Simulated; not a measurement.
## Run report: Ga$_{3}$P$_{3}$N, geometry relaxation (part 1 of 3)

The run: geometry relaxation of Ga$_{3}$P$_{3}$N (slab, 7 atoms in the cell). Method and program: DFT r2SCAN, scalar-relativistic, plane waves, PAW, spin-polarised.

The structure derives from an entry of the Crystallography Open Database. The input holds or restrains some coordinates. Forces given for the steps count only the free coordinates. It belongs to a series of runs on one base structure; here: N put at a hollow P-P-P site. Figures and captions count atoms from 1; the log counts them from 0 in places.

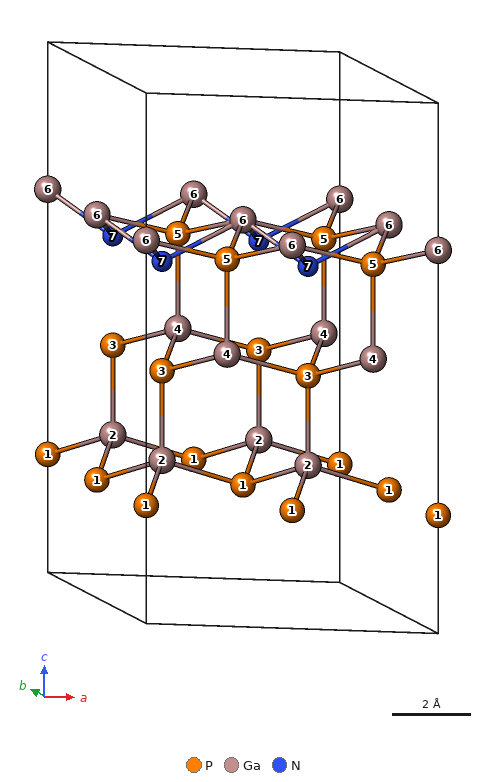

Figure 1. The starting structure (ball-and-stick view of the 2 × 2 repeat of the cell, with the vacuum cut short, seen slightly off an axis; atoms are numbered from 1 in the order of the input). An atom can appear more than once, as a periodic image.

## Input
```yaml
crystal:
  lattice:
    - [3.8540855109, 0.0, 0.0]
    - [-1.9270427554, 3.3377359608, 0.0]
    - [0.0, 0.0, 26.080407195]
  atoms:
    - { symbol: P, position: [0.0, 0.0, 0.3259151568] }
    - { symbol: Ga, position: [0.3333333333, 0.6666666667, 0.3560800198] }
    - { symbol: P, position: [0.3333333333, 0.6666666667, 0.4465746088] }
    - { symbol: Ga, position: [0.6666666667, 0.3333333333, 0.4737905031] }
    - { symbol: P, position: [0.6666666667, 0.3333333333, 0.569657977] }
    - { symbol: Ga, position: [0.0, 0.0, 0.5940881807] }
    - { symbol: "N", position: [0.3333333333, 0.6666666667, 0.5572789395], spin: 3.0 }
basis:
  ecutwfc: 500
kpoints:
  mp_grid: { grid: [9, 9, 1] }
hamiltonian:
  xc: r2scan
scf:
  occupations: { method: gaussian, width: 0.05 }
output:
  forces: true
  eigenvalues: true
  populations: true
  write_density: true
  write_potential: true
  elf: true
  volumetric_format: npy
magnetization:
  spin_polarized: true
relax:
  adjacent_minimum: "off"
  f_tol: 0.03
  max_steps: 70
  constraints: [{ sites: [0, 1, 2] }]
efield:
  axis: 3
  dipole_correction: true
  ramp_width: 0.04
```

Command:
```bash
dft run input.yaml --threads 2 --pin off --max-ram 5120MiB --backend cpu --events-out ev --progress --plain --runs-dir out
```

## Output
```
Engine: dft, aarch64-unknown-linux-gnu
Pseudopotentials: kind: paw
Pseudopotential: P, paw, valence charge 5, recommended cutoff 500 eV (meta_gga), P.paw
Pseudopotential: Ga, paw, valence charge 13, recommended cutoff 500 eV (meta_gga), Ga.paw
Pseudopotential: N, paw, valence charge 5, recommended cutoff 500 eV (meta_gga), N.paw
Functional definition: r2SCAN
  parameter k0 = 0.174
  parameter k1 = 0.065
  parameter a1 = 4.9479
  exchange = r2scan_x(k0 = k0, k1 = k1, a1 = a1)
  correlation = r2scan_c
Crystal: 7 atoms, lattice volume = 335.496 Å³
Basis set: ecut = 500 eV, 8417 PW (Γ), exchange–correlation on 120×120×768 points (64 copies of the dense FFT grid, shifted against one another)
Bands: 38, of which v1, the nominal top of the filled ones, is band 30 counted from 1 (29 counted from 0)
Symmetry: 6 space group operations
k-points: 12 of 81 (time reversal used)
Non-local potential: P, projectors of the file, l = 0: 2, l = 1: 2, l = 2: 2
Non-local potential: Ga, projectors of the file, l = 0: 2, l = 1: 2, l = 2: 3, l = 3: 1
Non-local potential: N, projectors of the file, l = 0: 2, l = 1: 2, l = 2: 1
PAW form: soft (Blöchl's): semilocal exchange-correlation on the pseudo side does not see the compensation charge
PAW frozen core: P, regenerated for the run's functional (the file was generated under x = pbe(κ = 0.804, μ = 0.2195149727645171), c = pbe(β = 0.06672455060314922))
PAW frozen core: Ga, regenerated for the run's functional (the file was generated under x = pbe(κ = 0.804, μ = 0.2195149727645171), c = pbe(β = 0.06672455060314922))
PAW frozen core: N, regenerated for the run's functional (the file was generated under x = pbe(κ = 0.804, μ = 0.2195149727645171), c = pbe(β = 0.06672455060314922))
PAW one-centre angular grid: P, 302 points (default); XC on 160 Gauss nodes
PAW one-centre angular grid: Ga, 590 points (default); XC on 160 Gauss nodes
PAW one-centre angular grid: N, 302 points (default); XC on 160 Gauss nodes
Initial density: superposition of atomic densities (neutral atoms: chi_scale 0, normalization atom)
Starting moments: Σ|m| = 3 μB on 1 of 7 sites
Initial wavefunctions: pseudopotential atomic-orbital guess
Functional: x = r2scan, c = r2scan; τ floored in thin density (d = 2e-4 eV/Å³)
SCF iter   1: F=—  HF=-14028.426049 eV  |F-HF|=—  |Δ(HF+E_count)|=         —  Δρ=2.30e-2 (↑1.68e-2 ↓2.30e-2)  dr2=1.16e1  dr2_τ=3.22e-2  dr2_m=6.25e-1  M=1.920 μB ∫|m|=2.001 μB  β_m=0.30  ethr=3.10e-3  p=-0.000 e·Å  D=-1.36e-7 V/Å  ΔV_dip=0.00 eV  dr2_dipole=4.35e0  V_vac-E_F(+/−)=6.63/6.63 eV  ⟨swp⟩=9.6  Hψ=4995  notcnv=0  defer=2
efield: sawtooth ramp at fractional position 0.9400 (placed from the atoms, in the widest stretch of the axis that holds none; the zero of the levels goes with the place), width 0.0400; the density the first Hamiltonian is built on has a dipole p = -0.000 e·Å; the dipole correction subtracts the counter field D = -1.36e-7 V/Å, which shifts the + side's vacuum level by +0.00 eV against the − side's; the planar-averaged density in the ramp window peaks in size at 5.3e-7 e/Å³
preconditioner: auto → Resta (q_TF=auto, 2.042 Å⁻¹)  ε∞=2.2  [insulator: Δε(μ)=0.067 eV  Ē_g=14.058 eV  σ=0.050 eV  W_gap=0.61  n_scr=58 (ndim 8)  ℏωp=15.6 eV  f_vac=0.586  D(μ)=2.99/eV (n_scr^D=10)  ε∞_Penn≈2.2  vacuum switching on, ρ_ref=1.4e-2 e/Å³]
spin=Collinear: Resta preconditioning applied to the charge; magnetization (m = ρ↑ − ρ↓) channel mixes plain (no charge-response kernel on spin).
SCF iter   2: F=—  HF=-14038.286299 eV  |F-HF|=—  |Δ(HF+E_count)|=    9.86e0  Δρ=4.67e-2 (↑2.42e-2 ↓4.67e-2)  dr2=3.62e2  dr2_τ=2.08e-1  dr2_m=1.30e0  M=0.864 μB ∫|m|=1.258 μB  β_m=0.30  ethr=3.10e-3  p=0.570 e·Å  D=3.08e-1 V/Å  ΔV_dip=-8.02 eV  dr2_dipole=1.52e2  V_vac-E_F(+/−)=2.12/10.15 eV  ⟨swp⟩=6.0  Hψ=2122  notcnv=0  defer=64  κ⁻¹=1.0e0(r=1)
preconditioner: auto → LDOS  [metal: Δε(μ)=0.028 eV  Ē_g=14.047 eV  σ=0.050 eV  W_gap=0.30  n_scr=58 (ndim 8)  ℏωp=15.6 eV  f_vac=0.589  D(μ)=1.57/eV (n_scr^D=6)]
spin=Collinear: LDOS preconditioning applied to the charge; magnetization (m = ρ↑ − ρ↓) channel mixes plain (no charge-response kernel on spin).
SCF iter   3: F=—  HF=-14028.656718 eV  |F-HF|=—  |Δ(HF+E_count)|=    9.63e0  Δρ=2.08e-2 (↑8.95e-3 ↓2.08e-2)  dr2=3.69e0  dr2_τ=7.10e-2  dr2_m=3.00e-1  M=1.422 μB ∫|m|=1.574 μB  β_m=0.30  ethr=3.10e-3  p=0.064 e·Å  D=3.44e-2 V/Å  ΔV_dip=-0.90 eV  dr2_dipole=4.73e-3  V_vac-E_F(+/−)=6.05/6.95 eV  ⟨swp⟩=4.1  Hψ=1691  notcnv=1  defer=71  κ⁻¹=3.2e-4(r=2)
SCF iter   4: F=—  HF=-14029.124527 eV  |F-HF|=—  |Δ(HF+E_count)|=   4.68e-1  Δρ=1.76e-2 (↑8.54e-3 ↓1.76e-2)  dr2=3.10e0  dr2_τ=5.65e-3  dr2_m=2.20e-1  M=1.477 μB ∫|m|=1.626 μB  β_m=0.30  ethr=3.10e-3  p=0.143 e·Å  D=7.73e-2 V/Å  ΔV_dip=-2.02 eV  dr2_dipole=2.28e-1  V_vac-E_F(+/−)=5.18/7.19 eV  ⟨swp⟩=2.2  Hψ=1286  notcnv=0  defer=69  κ⁻¹=1.4e-4(r=3)
SCF iter   5: F=—  HF=-14029.023354 eV  |F-HF|=—  |Δ(HF+E_count)|=   1.01e-1  Δρ=1.09e-2 (↑1.09e-2 ↓6.29e-3)  dr2=1.77e0  dr2_τ=2.47e-2  dr2_m=1.29e-1  M=1.367 μB ∫|m|=1.538 μB  β_m=0.30  ethr=3.10e-3  p=0.208 e·Å  D=1.12e-1 V/Å  ΔV_dip=-2.93 eV  dr2_dipole=4.12e-1  V_vac-E_F(+/−)=4.06/6.98 eV  ⟨swp⟩=3.5  Hψ=1534  notcnv=0  defer=73  κ⁻¹=1.0e-4(r=4)
SCF iter   6: F=—  HF=-14029.071578 eV  |F-HF|=—  |Δ(HF+E_count)|=   4.82e-2  Δρ=8.01e-3 (↑8.01e-3 ↓3.90e-3)  dr2=1.40e-1  dr2_τ=2.42e-3  dr2_m=9.79e-2  M=1.465 μB ∫|m|=1.596 μB  β_m=0.30  ethr=3.00e-3  p=0.201 e·Å  D=1.08e-1 V/Å  ΔV_dip=-2.83 eV  dr2_dipole=1.63e-2  V_vac-E_F(+/−)=3.79/6.61 eV  ⟨swp⟩=2.1  Hψ=1193  notcnv=0  defer=77  κ⁻¹=1.2e-5(r=5)
SCF iter   7: F=—  HF=-14029.110746 eV  |F-HF|=—  |Δ(HF+E_count)|=   3.92e-2  Δρ=5.28e-3 (↑4.78e-3 ↓5.28e-3)  dr2=2.34e-2  dr2_τ=2.17e-3  dr2_m=7.39e-2  M=1.467 μB ∫|m|=1.606 μB  β_m=1.20  ethr=2.38e-4  p=0.157 e·Å  D=8.46e-2 V/Å  ΔV_dip=-2.21 eV  dr2_dipole=3.60e-6  V_vac-E_F(+/−)=4.17/6.37 eV  ⟨swp⟩=3.5  Hψ=1377  notcnv=0  defer=77
Mixer restart at iter 7: flushing history
spin-set hold released at iteration 7 (site moments contracting): the magnetisation degrees of freedom join the quasi-Newton model from the next iteration; the mixer history was flushed
SCF iter   8: F=—  HF=-14029.221091 eV  |F-HF|=—  |Δ(HF+E_count)|=   1.10e-1  Δρ=4.32e-3 (↑1.56e-3 ↓4.32e-3)  dr2=4.97e-1  dr2_τ=3.42e-3  dr2_m=2.01e-2  M=1.455 μB ∫|m|=1.595 μB  β_m=1.20  ethr=3.96e-5  p=0.161 e·Å  D=8.70e-2 V/Å  ΔV_dip=-2.27 eV  dr2_dipole=1.90e-1  V_vac-E_F(+/−)=3.99/6.26 eV  ⟨swp⟩=3.0  Hψ=1901  notcnv=0  defer=77  κ⁻¹=1.0e0(r=1)
SCF iter   9: F=—  HF=-14029.225103 eV  |F-HF|=—  |Δ(HF+E_count)|=   4.01e-3  Δρ=4.61e-3 (↑1.35e-3 ↓4.61e-3)  dr2=5.74e-1  dr2_τ=3.54e-3  dr2_m=2.02e-2  M=1.459 μB ∫|m|=1.598 μB  β_m=1.20  ethr=3.96e-5  p=0.158 e·Å  D=8.52e-2 V/Å  ΔV_dip=-2.22 eV  dr2_dipole=2.03e-1  V_vac-E_F(+/−)=4.05/6.27 eV  ⟨swp⟩=1.3  Hψ=1089  notcnv=0  defer=75  κ⁻¹=5.6e-3(r=2)
SCF iter  10: F=—  HF=-14029.222075 eV  |F-HF|=—  |Δ(HF+E_count)|=   3.03e-3  Δρ=4.01e-3 (↑1.59e-3 ↓4.01e-3)  dr2=4.67e-1  dr2_τ=3.16e-3  dr2_m=1.81e-2  M=1.447 μB ∫|m|=1.588 μB  β_m=1.20  ethr=3.96e-5  p=0.164 e·Å  D=8.83e-2 V/Å  ΔV_dip=-2.30 eV  dr2_dipole=1.91e-1  V_vac-E_F(+/−)=3.94/6.24 eV  ⟨swp⟩=2.0  Hψ=1007  notcnv=0  defer=75  κ⁻¹=9.0e-5(r=3)
SCF iter  11: F=—  HF=-14029.231237 eV  |F-HF|=—  |Δ(HF+E_count)|=   9.16e-3  Δρ=3.78e-3 (↑1.49e-3 ↓3.78e-3)  dr2=4.74e-1  dr2_τ=2.84e-3  dr2_m=1.62e-2  M=1.422 μB ∫|m|=1.563 μB  β_m=1.20  ethr=3.96e-5  p=0.163 e·Å  D=8.80e-2 V/Å  ΔV_dip=-2.30 eV  dr2_dipole=2.00e-1  V_vac-E_F(+/−)=3.91/6.21 eV  ⟨swp⟩=2.0  Hψ=1077  notcnv=0  defer=75  κ⁻¹=3.6e-5(r=4)
SCF iter  12: F=—  HF=-14029.234046 eV  |F-HF|=—  |Δ(HF+E_count)|=   2.81e-3  Δρ=3.71e-3 (↑1.48e-3 ↓3.71e-3)  dr2=4.59e-1  dr2_τ=2.80e-3  dr2_m=1.58e-2  M=1.411 μB ∫|m|=1.552 μB  β_m=1.20  ethr=3.96e-5  p=0.162 e·Å  D=8.75e-2 V/Å  ΔV_dip=-2.28 eV  dr2_dipole=1.93e-1  V_vac-E_F(+/−)=3.92/6.20 eV  ⟨swp⟩=1.2  Hψ=850  notcnv=0  defer=75  κ⁻¹=2.7e-5(r=5)
SCF iter  13: F=—  HF=-14029.255187 eV  |F-HF|=—  |Δ(HF+E_count)|=   2.11e-2  Δρ=2.82e-3 (↑1.33e-3 ↓2.82e-3)  dr2=2.81e-1  dr2_τ=1.36e-3  dr2_m=9.25e-3  M=1.315 μB ∫|m|=1.453 μB  β_m=1.20  ethr=3.96e-5  p=0.148 e·Å  D=7.98e-2 V/Å  ΔV_dip=-2.08 eV  dr2_dipole=1.18e-1  V_vac-E_F(+/−)=4.02/6.10 eV  ⟨swp⟩=2.5  Hψ=1662  notcnv=0  defer=75  κ⁻¹=1.6e-5(r=6)
SCF iter  14: F=—  HF=-14029.263583 eV  |F-HF|=—  |Δ(HF+E_count)|=   8.40e-3  Δρ=2.54e-3 (↑1.16e-3 ↓2.54e-3)  dr2=2.08e-1  dr2_τ=9.82e-4  dr2_m=6.76e-3  M=1.256 μB ∫|m|=1.396 μB  β_m=1.20  ethr=3.96e-5  p=0.136 e·Å  D=7.33e-2 V/Å  ΔV_dip=-1.91 eV  dr2_dipole=8.03e-2  V_vac-E_F(+/−)=4.12/6.03 eV  ⟨swp⟩=2.1  Hψ=1341  notcnv=0  defer=76  κ⁻¹=1.5e-5(r=7)
SCF iter  15: F=—  HF=-14029.271396 eV  |F-HF|=—  |Δ(HF+E_count)|=   7.81e-3  Δρ=1.95e-3 (↑9.95e-4 ↓1.95e-3)  dr2=1.82e-1  dr2_τ=4.81e-4  dr2_m=3.13e-3  M=1.212 μB ∫|m|=1.345 μB  β_m=1.20  ethr=3.96e-5  p=0.125 e·Å  D=6.73e-2 V/Å  ΔV_dip=-1.75 eV  dr2_dipole=6.75e-2  V_vac-E_F(+/−)=4.18/5.94 eV  ⟨swp⟩=2.2  Hψ=1523  notcnv=0  defer=77  κ⁻¹=1.5e-5(r=8)
SCF iter  16: F=—  HF=-14029.272725 eV  |F-HF|=—  |Δ(HF+E_count)|=   1.33e-3  Δρ=8.95e-4 (↑7.78e-4 ↓8.95e-4)  dr2=1.71e-2  dr2_τ=1.73e-4  dr2_m=1.06e-3  M=1.218 μB ∫|m|=1.339 μB  β_m=1.20  ethr=3.96e-5  p=0.117 e·Å  D=6.31e-2 V/Å  ΔV_dip=-1.65 eV  dr2_dipole=4.78e-3  V_vac-E_F(+/−)=4.19/5.83 eV  ⟨swp⟩=2.1  Hψ=1292  notcnv=0  defer=77  κ⁻¹=5.4e-5(r=8)
SCF iter  17: F=—  HF=-14029.275661 eV  |F-HF|=—  |Δ(HF+E_count)|=   2.94e-3  Δρ=8.60e-4 (↑4.31e-4 ↓8.60e-4)  dr2=1.91e-2  dr2_τ=1.11e-4  dr2_m=7.93e-4  M=1.221 μB ∫|m|=1.352 μB  β_m=1.20  ethr=2.91e-5  p=0.118 e·Å  D=6.34e-2 V/Å  ΔV_dip=-1.65 eV  dr2_dipole=6.62e-3  V_vac-E_F(+/−)=4.15/5.80 eV  ⟨swp⟩=2.2  Hψ=1289  notcnv=0  defer=78  κ⁻¹=7.0e-5(r=8)
SCF iter  18: F=—  HF=-14029.274520 eV  |F-HF|=—  |Δ(HF+E_count)|=   1.14e-3  Δρ=3.85e-4 (↑3.85e-4 ↓3.02e-4)  dr2=1.27e-2  dr2_τ=1.50e-5  dr2_m=1.39e-4  M=1.193 μB ∫|m|=1.310 μB  β_m=1.20  ethr=2.91e-5  p=0.108 e·Å  D=5.81e-2 V/Å  ΔV_dip=-1.52 eV  dr2_dipole=4.03e-3  V_vac-E_F(+/−)=4.17/5.69 eV  ⟨swp⟩=2.0  Hψ=1435  notcnv=0  defer=78  κ⁻¹=1.2e-4(r=8)
SCF iter  19: F=—  HF=-14029.275137 eV  |F-HF|=—  |Δ(HF+E_count)|=   6.17e-4  Δρ=2.70e-4 (↑2.70e-4 ↓2.20e-4)  dr2=3.45e-3  dr2_τ=9.03e-6  dr2_m=7.13e-5  M=1.197 μB ∫|m|=1.314 μB  β_m=1.20  ethr=2.16e-5  p=0.108 e·Å  D=5.83e-2 V/Å  ΔV_dip=-1.52 eV  dr2_dipole=8.12e-4  V_vac-E_F(+/−)=4.17/5.69 eV  ⟨swp⟩=1.2  Hψ=874  notcnv=0  defer=78  κ⁻¹=2.6e-4(r=8)
SCF iter  20: F=—  HF=-14029.276239 eV  |F-HF|=—  |Δ(HF+E_count)|=   1.10e-3  Δρ=1.72e-4 (↑1.72e-4 ↓1.22e-4)  dr2=1.60e-3  dr2_τ=2.40e-6  dr2_m=1.06e-5  M=1.216 μB ∫|m|=1.337 μB  β_m=1.20  ethr=5.84e-6  p=0.113 e·Å  D=6.09e-2 V/Å  ΔV_dip=-1.59 eV  dr2_dipole=6.23e-4  V_vac-E_F(+/−)=4.14/5.73 eV  ⟨swp⟩=2.7  Hψ=1551  notcnv=0  defer=78  κ⁻¹=1.4e-4(r=8)
SCF iter  21: F=—  HF=-14029.276400 eV  |F-HF|=—  |Δ(HF+E_count)|=   1.60e-4  Δρ=9.49e-5 (↑9.49e-5 ↓8.89e-5)  dr2=5.81e-4  dr2_τ=6.75e-7  dr2_m=6.42e-6  M=1.216 μB ∫|m|=1.339 μB  β_m=1.20  ethr=2.72e-6  p=0.113 e·Å  D=6.10e-2 V/Å  ΔV_dip=-1.59 eV  dr2_dipole=2.32e-4  V_vac-E_F(+/−)=4.13/5.72 eV  ⟨swp⟩=2.0  Hψ=1069  notcnv=0  defer=77  κ⁻¹=1.4e-4(r=8)
SCF iter  22: F=—  HF=-14029.276438 eV  |F-HF|=—  |Δ(HF+E_count)|=   3.78e-5  Δρ=6.85e-5 (↑3.22e-5 ↓6.85e-5)  dr2=6.85e-5  dr2_τ=5.68e-7  dr2_m=5.21e-6  M=1.216 μB ∫|m|=1.340 μB  β_m=1.20  ethr=9.85e-7  p=0.113 e·Å  D=6.12e-2 V/Å  ΔV_dip=-1.60 eV  dr2_dipole=2.74e-5  V_vac-E_F(+/−)=4.12/5.71 eV  ⟨swp⟩=2.0  Hψ=1094  notcnv=0  defer=77  κ⁻¹=4.5e-5(r=8)
SCF iter  23: F=—  HF=-14029.276450 eV  |F-HF|=—  |Δ(HF+E_count)|=   1.26e-5  Δρ=2.93e-5 (↑1.77e-5 ↓2.93e-5)  dr2=4.69e-5  dr2_τ=7.28e-8  dr2_m=4.32e-7  M=1.218 μB ∫|m|=1.343 μB  β_m=1.20  ethr=1.16e-7  p=0.114 e·Å  D=6.16e-2 V/Å  ΔV_dip=-1.61 eV  dr2_dipole=1.81e-5  V_vac-E_F(+/−)=4.11/5.72 eV  ⟨swp⟩=2.1  Hψ=1314  notcnv=0  defer=77  κ⁻¹=7.7e-6(r=8)
SCF iter  24: F=—  HF=-14029.276455 eV  |F-HF|=—  |Δ(HF+E_count)|=   5.21e-6  Δρ=1.34e-5 (↑9.34e-6 ↓1.34e-5)  dr2=3.85e-6  dr2_τ=1.94e-8  dr2_m=1.80e-7  M=1.218 μB ∫|m|=1.342 μB  β_m=1.20  ethr=3.81e-8  p=0.115 e·Å  D=6.19e-2 V/Å  ΔV_dip=-1.61 eV  dr2_dipole=1.13e-6  V_vac-E_F(+/−)=4.10/5.72 eV  ⟨swp⟩=22.0  Hψ=9931  notcnv=0  κ⁻¹=3.2e-5(r=8)
SCF iter  25: F=-14029.276451 eV  HF=-14029.276459 eV  |F-HF|=7.58e-6  |Δ(HF+E_count)|=   3.27e-6  Δρ=1.39e-5 (↑5.41e-6 ↓1.39e-5)  dr2=7.32e-6  dr2_τ=2.23e-8  dr2_m=1.71e-7  M=1.218 μB ∫|m|=1.342 μB  ethr=6.53e-9  p=0.115 e·Å  D=6.19e-2 V/Å  ΔV_dip=-1.61 eV  dr2_dipole=2.80e-6  V_vac-E_F(+/−)=4.10/5.72 eV  ⟨swp⟩=14.9  Hψ=8153  notcnv=0
SCF 1 converged in 25 iterations: F = -14029.276451 eV  dr2 = 7.32e-6
  greatest PAW one-centre occupation: 0.994 electrons in one spin orbital (limit 2), on the Ga atom at site 5 (counted from 0), in its partial waves of l = 2
relax step   1: F+E_penalty+E_count = -14029.27645107 eV  Δ(F+E_penalty+E_count) = +0.000e0 eV  max|allowed force component| = 8.920e-1 eV/Å  Δτ_max = 0.0000 Å  (25 SCF iters, dr2 threshold 2.25e-5 eV, accepted)
Initial density: handed on by an earlier stage of this run
Starting moments: Σ|m| = 3 μB on 1 of 7 sites; this step starts from the density that it was given
Initial wavefunctions: those handed on with the density
iter 1 solved again at ethr=2.36e-4 eV; its pass at ethr=3.10e-3 eV (dr2=1.39e-1 eV) is discarded
```

The r2SCAN relaxation behind this (7 atoms in its input) took 12 min (wall time) on 2 threads of Arm Neoverse V2, with a peak memory of 1.5 GiB. The host was shared with other jobs. The program was a development build.
